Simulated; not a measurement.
# SnTe (Fm-3m): phonons up a ladder of methods, part 2 of 3

Wanted: the same phonon run on SnTe (Fm-3m) at several levels of theory.

DFT PBEsol, scalar-relativistic, plane waves, PAW (the session's first sound run).

So far, highest optical mode at the zone centre (no LO-TO term) (cm⁻¹): step 4 (phonons at this level, cutoff 420 eV, spin none) -22.6.

The database entry behind the starting cell differs from later determinations by our own check (about 0.3 % short), so it need not match the best structure at ambient conditions.

**5. Relaxation at the next level, cutoff 420 eV, spin none**

LDA is the simplest rung. It overbinds, so a smaller cell is to be expected. The cell is relaxed at this level first, starting from the base cell; the level goes from PBEsol, PAW to LDA, PAW.

This step: DFT LDA, scalar-relativistic, plane waves, PAW.

input.yaml

```yaml
crystal:
  lattice:
    - [0.0, 3.1442028973, 3.1442028973]
    - [3.1442028973, 0.0, 3.1442028973]
    - [3.1442028973, 3.1442028973, 0.0]
  atoms:
    - { symbol: Sn, position: [0.0, 0.0, 0.0] }
    - { symbol: Te, position: [0.5, 0.5, 0.5] }
kpoints:
  mp_grid: { grid: [8, 8, 8] }
hamiltonian:
  xc: lda
scf:
  occupations: { method: gaussian, width: 0.01 }
output:
  forces: true
  stress: true
  eigenvalues: true
relax:
  adjacent_minimum: "off"
  f_tol: 0.001
  max_steps: 60
  cell: { stress_tol: 0.01 }
```

Started as:

```console
$ dft run input.yaml --threads 4 --pin off --max-ram 16384MiB --backend cpu --events-out ev --progress --plain --runs-dir out
```

Numbers of over 12 decimals in the logs are rounded to 6 here.

Log:

```text
[...]
Crystal: 2 atoms, lattice volume = 62.167 Å³
Basis set: ecut = 420 eV, 1243 PW (Γ)
Bands: 19, of which v1, the nominal top of the filled ones, is band 15 counted from 1 (14 counted from 0)
Symmetry: 48 space group operations
[...]
k-points: 29 of 512
[...]
k-point 28: bands = [... 11 lower, 2.2725, 4.8290, 4.8290, 9.0153, 10.6339, 14.4679, 14.4679, 15.9774]
--- Relaxed structure (4 steps of the walk, 4 accepted, 1 SCFs on fresh bases) ---
[...]
cell:  # Å, volume = 60.6234 Å³
    - [0, 3.117957, 3.117957]
    - [3.117957, 0, 3.117957]
    - [3.117957, 3.117957, 0]
  atoms:
    - { symbol: Sn, position: [0, 0, 0] }
    - { symbol: Te, position: [0.5, 0.5, 0.5] }
[key lines of the parts left out:]
SCF converged after 9 iterations
Free energy (F): -12707.275611 eV
Fermi energy:    9.855600 eV
P = ⅓ Tr σ = -0.0014 GPa (-0.014 kbar)
```

The job ended after 3.7 s (4 threads of Arm Neoverse V1, shared host; peak memory 0.37 GiB; 13 s of CPU time).

Step by step:

| step | energy less that of the first step (eV) | largest force component (eV/Å) | pressure (GPa) | volume (Å³) |
| --- | --- | --- | --- | --- |
| 1 | 0.0000 | 0.0000 | -1.22 | 62.17 |
| 2 | -0.0054 | 0.0000 | 0.55 | 59.99 |
| 3 | -0.0063 | 0.0000 | -0.02 | 60.65 |
| 4 | -0.0063 | 0.0000 | 0.00 | 60.62 |
| 5* | -0.0060 | 0.0000 | 0.00 | 60.62 |

Relaxation steps marked * repeat the geometry before them on a plane-wave basis chosen anew for their cell, so energy and pressure can jump there.

Forces are held to the 48 operations that the run works with; a distortion that breaks them can't arise in this run.

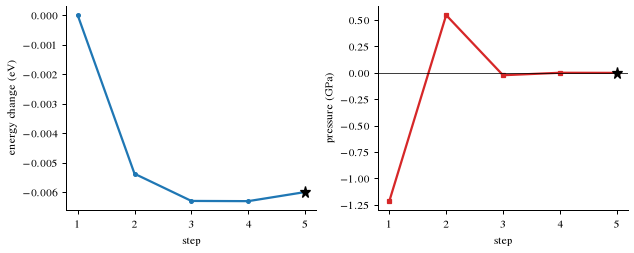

Energy and pressure along the relaxation. Stars mark steps on a basis chosen anew.

| conventional cell, symmetrised | before | after | change |
| --- | --- | --- | --- |
| a (Å) | 6.288 | 6.236 | -0.8 % |
| b (Å) | 6.288 | 6.236 | -0.8 % |
| c (Å) | 6.288 | 6.236 | -0.8 % |
| volume (Å³/atom) | 31.08 | 30.31 | -2.5 % |

Final coordinates:

```xyz
2
Lattice="0.0000 3.1180 3.1180 3.1180 0.0000 3.1180 3.1180 3.1180 0.0000" Properties=species:S:1:pos:R:3 pbc="T T T"
Sn    0.0000    0.0000    0.0000
Te    3.1180    3.1180    3.1180
```

Numbers from this step:

| Item | Value |
| --- | --- |
| pressure | -0.001414 GPa |
| gap on the k-mesh | 0.1974 eV |
| volume per atom | 30.31 Å³ |
| direct gap on mesh | 0.1974 eV |

The volume is 30.31 Å³/atom, -2.5 % against the base level.

**6. Phonons at this level, cutoff 420 eV, spin none (run 2)**

Phonons at this level's own cell.

input.yaml, the sections that differ from step 5:

```yaml
crystal:
  lattice:
    - [0.0, 3.117957118, 3.117957118]
    - [3.117957118, 0.0, 3.117957118]
    - [3.117957118, 3.117957118, 0.0]
  atoms:
    - { symbol: Sn, position: [0.0, 0.0, 0.0] }
    - { symbol: Te, position: [0.5, 0.5, 0.5] }
output:
  eigenvalues: true
phonons:
  method: dfpt
# kpoints, hamiltonian, scf: as in step 5
# relax: removed
```

Log:

```text
[...]
Crystal: 2 atoms, lattice volume = 60.623 Å³
Basis set: ecut = 420 eV, 1243 PW (Γ), exchange–correlation on 60×60×60 points (8 copies of the dense FFT grid, shifted against one another)
Bands: 19, of which v1, the nominal top of the filled ones, is band 15 counted from 1 (14 counted from 0)
Symmetry: 48 space group operations
k-points: 59 of 512 (irreducible under 8 space group operations, time reversal used)
[...]
k-point 1: bands = [... 11 lower, 4.3549, 7.6541, 7.6541, 8.1554, 12.4990, 12.4990, 12.5258, 14.5104]
  k-point 2: bands = [... 11 lower, 3.0157, 7.7427, 7.7427, 8.8630, 11.3756, 11.3756, 11.4466, 14.9349]
  k-point 58: bands = [... 11 lower, 2.2725, 4.8290, 4.8290, 9.0153, 10.6339, 14.4679, 14.4679, 15.9774]
[...]
ASR residual: 4.714e-5 → 0.000e0 eV/Å²; symmetrization residual: 1.120e-4 eV/Å²
  ASR residual per site (eV/Å²): 4.69e-5 4.71e-5
  Γ frequencies (cm⁻¹): -18.50 -18.50 -18.50 0.00 0.00 0.00
[...]
[key lines of the parts left out:]
SCF converged after 8 iterations
Free energy (F): -12707.275611 eV
Fermi energy:    9.855600 eV
```

Wall time 6.6 s (4 threads); peak memory 0.52 GiB.

The highest optical mode at the zone centre (no LO-TO term) is -18.5 cm⁻¹, +4.1 cm⁻¹ against the base run, at a volume -2.5 % from the base.

**7. Relaxation at the next level, cutoff 420 eV, spin none (run 2)**

PBE is the common GGA; it tends to give cells a little large. The cell is relaxed at this level first, starting from the base cell; the level goes from PBEsol, PAW to PBE, PAW.

This step: DFT PBE, scalar-relativistic, plane waves, PAW.

input.yaml

```yaml
crystal:
  lattice:
    - [0.0, 3.1442028973, 3.1442028973]
    - [3.1442028973, 0.0, 3.1442028973]
    - [3.1442028973, 3.1442028973, 0.0]
  atoms:
    - { symbol: Sn, position: [0.0, 0.0, 0.0] }
    - { symbol: Te, position: [0.5, 0.5, 0.5] }
kpoints:
  mp_grid: { grid: [8, 8, 8] }
hamiltonian:
  xc: pbe
scf:
  occupations: { method: gaussian, width: 0.01 }
output:
  forces: true
  stress: true
  eigenvalues: true
  write_density: true
  write_potential: true
  elf: true
  volumetric_format: npy
relax:
  adjacent_minimum: "off"
  f_tol: 0.001
  max_steps: 60
  cell: { stress_tol: 0.01 }
```

Log:

```text
[...]
Crystal: 2 atoms, lattice volume = 62.167 Å³
Basis set: ecut = 420 eV, 1243 PW (Γ), exchange–correlation on 60×60×60 points (8 copies of the dense FFT grid, shifted against one another)
Bands: 19, of which v1, the nominal top of the filled ones, is band 15 counted from 1 (14 counted from 0)
Symmetry: 48 space group operations
[...]
k-points: 29 of 512
[...]
k-point 28: bands = [... 11 lower, 1.7037, 4.4055, 4.4055, 8.0906, 9.7598, 13.4996, 13.4996, 14.7824]
--- Relaxed structure (4 steps of the walk, 4 accepted, 1 SCFs on fresh bases) ---
[...]
cell:  # Å, volume = 65.9341 Å³
    - [0, 3.206466, 3.206466]
    - [3.206466, 0, 3.206466]
    - [3.206466, 3.206466, 0]
  atoms:
    - { symbol: Sn, position: [0, 0, 0] }
    - { symbol: Te, position: [0.5, 0.5, 0.5] }
[key lines of the parts left out:]
SCF converged after 7 iterations
Free energy (F): -13004.745209 eV
Fermi energy:    8.928012 eV
P = ⅓ Tr σ = -0.0028 GPa (-0.028 kbar)
```

Elapsed: 4 s, on 4 threads; peak memory 0.39 GiB.

Relaxation path:

| step | energy less that of the first step (eV) | largest force component (eV/Å) | pressure (GPa) | volume (Å³) |
| --- | --- | --- | --- | --- |
| 1 | 0.0000 | 0.0000 | 2.62 | 62.17 |
| 2 | -0.0257 | 0.0000 | -0.64 | 67.02 |
| 3 | -0.0280 | 0.0000 | -0.04 | 66.01 |
| 4 | -0.0280 | 0.0000 | 0.00 | 65.93 |
| 5* | -0.0287 | 0.0000 | 0.00 | 65.93 |

Relaxation steps marked * repeat the geometry before them on a plane-wave basis chosen anew for their cell, so energy and pressure can jump there.

Forces are held to the 48 operations that the run works with; a distortion that breaks them can't arise in this run.

| conventional cell, symmetrised | before | after | change |
| --- | --- | --- | --- |
| a (Å) | 6.288 | 6.413 | +2.0 % |
| b (Å) | 6.288 | 6.413 | +2.0 % |
| c (Å) | 6.288 | 6.413 | +2.0 % |
| volume (Å³/atom) | 31.08 | 32.97 | +6.1 % |

Final coordinates:

```
Sn Te
1.0
     0.00000    3.20647    3.20647
     3.20647    0.00000    3.20647
     3.20647    3.20647    0.00000
Sn Te
1 1
Direct
  0.00000 0.00000 0.00000
  0.50000 0.50000 0.50000
```

The volume is 32.97 Å³/atom, +6.1 % against the base level.

**8. Phonons at this level, cutoff 420 eV, spin none (run 3)**

Phonons at this level's own cell.

input.yaml, the sections that differ from step 7:

```yaml
crystal:
  lattice:
    - [0.0, 3.2064656825, 3.2064656825]
    - [3.2064656825, 0.0, 3.2064656825]
    - [3.2064656825, 3.2064656825, 0.0]
  atoms:
    - { symbol: Sn, position: [0.0, 0.0, 0.0] }
    - { symbol: Te, position: [0.5, 0.5, 0.5] }
output:
  eigenvalues: true
phonons:
  method: dfpt
# kpoints, hamiltonian, scf: as in step 7
# relax: removed
```

Log:

```text
[...]
Crystal: 2 atoms, lattice volume = 65.934 Å³
Basis set: ecut = 420 eV, 1243 PW (Γ), exchange–correlation on 64×64×64 points (8 copies of the dense FFT grid, shifted against one another)
Bands: 19, of which v1, the nominal top of the filled ones, is band 15 counted from 1 (14 counted from 0)
Symmetry: 48 space group operations
k-points: 59 of 512 (irreducible under 8 space group operations, time reversal used)
[...]
k-point 1: bands = [... 11 lower, 3.4478, 6.9305, 6.9305, 7.3028, 11.5264, 11.5264, 11.5345, 13.7122]
  k-point 2: bands = [... 11 lower, 2.3268, 7.0117, 7.0117, 7.9190, 10.4950, 10.4950, 10.5003, 14.1023]
  k-point 58: bands = [... 11 lower, 1.7037, 4.4055, 4.4055, 8.0906, 9.7598, 13.4996, 13.4996, 14.7824]
[...]
ASR residual: 1.533e-4 → 0.000e0 eV/Å²; symmetrization residual: 8.677e-5 eV/Å²
  ASR residual per site (eV/Å²): 8.77e-5 1.53e-4
  Γ frequencies (cm⁻¹): -67.40 -67.40 -67.40 0.00 0.00 0.00
[...]
[key lines of the parts left out:]
SCF converged after 10 iterations
Free energy (F): -13004.745209 eV
Fermi energy:    8.928012 eV
```

The job ended after 6.7 s (4 threads; peak memory 0.56 GiB).

Without the LO-TO term. Patterns of degenerate modes are one choice out of their space. The modes at Γ (shares of kinetic energy by element, %) (negative means imaginary):

| mode | frequency (cm⁻¹) | symmetry | Sn % | Te % |
| --- | --- | --- | --- | --- |
| 1 | -67.4 | T1u | 52 | 48 |
| 2 | -67.4 | T1u | 52 | 48 |
| 3 | -67.4 | T1u | 52 | 48 |
| 4 | 0.0 | acoustic | 48 | 52 |
| 5 | 0.0 | acoustic | 48 | 52 |
| 6 | 0.0 | acoustic | 48 | 52 |

The highest optical mode at the zone centre (no LO-TO term) is -67.4 cm⁻¹, -44.8 cm⁻¹ against the base run, at a volume +6.1 % from the base.

**9. Relaxation at the next level, cutoff 500 eV, spin none**

The meta-GGA r2SCAN uses the kinetic energy density and often gives cells nearer experiment than a GGA. The cell is relaxed at this level first, starting from the base cell; the level goes from PBEsol, PAW to r2SCAN, PAW, with a cutoff of 500 eV.

This step: DFT r2SCAN, scalar-relativistic, plane waves, PAW.

input.yaml

```yaml
crystal:
  lattice:
    - [0.0, 3.1442028973, 3.1442028973]
    - [3.1442028973, 0.0, 3.1442028973]
    - [3.1442028973, 3.1442028973, 0.0]
  atoms:
    - { symbol: Sn, position: [0.0, 0.0, 0.0] }
    - { symbol: Te, position: [0.5, 0.5, 0.5] }
kpoints:
  mp_grid: { grid: [8, 8, 8] }
hamiltonian:
  xc: r2scan
scf:
  occupations: { method: gaussian, width: 0.01 }
output:
  forces: true
  stress: true
  eigenvalues: true
relax:
  adjacent_minimum: "off"
  f_tol: 0.001
  max_steps: 60
  cell: { stress_tol: 0.01 }
```

Log:

```text
[...]
Crystal: 2 atoms, lattice volume = 62.167 Å³
Basis set: ecut = 500 eV, 1591 PW (Γ), exchange–correlation on 144×144×144 points (64 copies of the dense FFT grid, shifted against one another)
Bands: 19, of which v1, the nominal top of the filled ones, is band 15 counted from 1 (14 counted from 0)
Symmetry: 48 space group operations
[...]
k-points: 29 of 512
[...]
k-point 28: bands = [... 11 lower, 1.5807, 4.2363, 4.2363, 8.2016, 10.0716, 14.0448, 14.0448, 15.4123]
--- Relaxed structure (4 steps of the walk, 4 accepted, 1 SCFs on fresh bases) ---
[...]
cell:  # Å, volume = 64.7398 Å³
    - [0, 3.186988, 3.186988]
    - [3.186988, 0, 3.186988]
    - [3.186988, 3.186988, 0]
  atoms:
    - { symbol: Sn, position: [0, 0, 0] }
    - { symbol: Te, position: [0.500000, 0.500000, 0.500000] }
[key lines of the parts left out:]
SCF converged after 6 iterations
Free energy (F): -13033.984438 eV
Fermi energy:    9.297721 eV
P = ⅓ Tr σ = 0.0054 GPa (0.054 kbar)
```

The job ended after 9.1 s (4 threads; peak memory 0.59 GiB).

Step by step:

| step | energy less that of the first step (eV) | largest force component (eV/Å) | pressure (GPa) | volume (Å³) |
| --- | --- | --- | --- | --- |
| 1 | 0.0000 | 0.0000 | 1.95 | 62.17 |
| 2 | -0.0128 | 0.0000 | -0.68 | 65.77 |
| 3 | -0.0151 | 0.0000 | -0.04 | 64.80 |
| 4 | -0.0151 | 0.0000 | 0.00 | 64.74 |
| 5* | -0.0153 | 0.0000 | 0.01 | 64.74 |

Relaxation steps marked * repeat the geometry before them on a plane-wave basis chosen anew for their cell, so energy and pressure can jump there.

Forces are held to the 48 operations that the run works with; a distortion that breaks them can't arise in this run.

| conventional cell, symmetrised | before | after | change |
| --- | --- | --- | --- |
| a (Å) | 6.288 | 6.374 | +1.4 % |
| b (Å) | 6.288 | 6.374 | +1.4 % |
| c (Å) | 6.288 | 6.374 | +1.4 % |
| volume (Å³/atom) | 31.08 | 32.37 | +4.1 % |

Final coordinates:

```
Sn Te
1.0
     0.00000    3.18699    3.18699
     3.18699    0.00000    3.18699
     3.18699    3.18699    0.00000
Sn Te
1 1
Direct
  0.00000 0.00000 0.00000
  0.50000 0.50000 0.50000
```

The volume is 32.37 Å³/atom, +4.1 % against the base level.

**10. Phonons at this level, cutoff 500 eV, spin none**

Phonons at this level's own cell.

input.yaml, the sections that differ from step 9:

```yaml
crystal:
  lattice:
    - [0.0, 3.1869875906, 3.1869875906]
    - [3.1869875906, 0.0, 3.1869875906]
    - [3.1869875906, 3.1869875906, 0.0]
  atoms:
    - { symbol: Sn, position: [0.0, 0.0, 0.0] }
    - { symbol: Te, position: [0.5, 0.5, 0.5] }
output:
  eigenvalues: true
phonons:
  method: dfpt
# kpoints, hamiltonian, scf: as in step 9
# relax: removed
```

Log:

```text
[...]
Crystal: 2 atoms, lattice volume = 64.740 Å³
Basis set: ecut = 500 eV, 1639 PW (Γ), exchange–correlation on 180×180×180 points (125 copies of the dense FFT grid, shifted against one another)
Bands: 19, of which v1, the nominal top of the filled ones, is band 15 counted from 1 (14 counted from 0)
Symmetry: 48 space group operations
k-points: 59 of 512 (irreducible under 8 space group operations, time reversal used)
[...]
k-point 1: bands = [... 11 lower, 3.6063, 6.8669, 6.8669, 7.3890, 11.9040, 11.9040, 11.9784, 14.2224]
  k-point 2: bands = [... 11 lower, 2.2928, 6.9598, 6.9598, 8.1627, 10.7856, 10.7856, 10.9279, 14.6504]
  k-point 58: bands = [... 11 lower, 1.5807, 4.2364, 4.2364, 8.2016, 10.0716, 14.0448, 14.0448, 15.4123]
[...]
ASR residual: 1.231e-4 → 0.000e0 eV/Å²; symmetrization residual: 8.414e-5 eV/Å²
  ASR residual per site (eV/Å²): 2.67e-5 1.23e-4
  Γ frequencies (cm⁻¹): -62.75 -62.75 -62.75 0.00 0.00 0.00
[...]
[key lines of the parts left out:]
SCF converged after 9 iterations
Free energy (F): -13033.984512 eV
Fermi energy:    9.297726 eV
```

Wall time 29 s (4 threads); peak memory 1.8 GiB; 1.9 min of CPU time.

Without the LO-TO term. Patterns of degenerate modes are one choice out of their space. The modes at Γ (shares of kinetic energy by element, %) (negative means imaginary):

| mode | frequency (cm⁻¹) | symmetry | Sn % | Te % |
| --- | --- | --- | --- | --- |
| 1 | -62.8 | T1u | 52 | 48 |
| 2 | -62.8 | T1u | 52 | 48 |
| 3 | -62.8 | T1u | 52 | 48 |
| 4 | 0.0 | acoustic | 48 | 52 |
| 5 | 0.0 | acoustic | 48 | 52 |
| 6 | 0.0 | acoustic | 48 | 52 |

The highest optical mode at the zone centre (no LO-TO term) is -62.8 cm⁻¹, -40.1 cm⁻¹ against the base run, at a volume +4.1 % from the base.

(Continued in part 3 of 3.)

[Logs are printed without paths, hosts, clocks, repeated set-up lines and the standing remarks that a program may print on its own settings, such as how far it seeks lower states.]

[Hosts, paths, dates, database ids (printed as entryN), source tags and the programs' standing remarks are cut or masked in the printed files.]
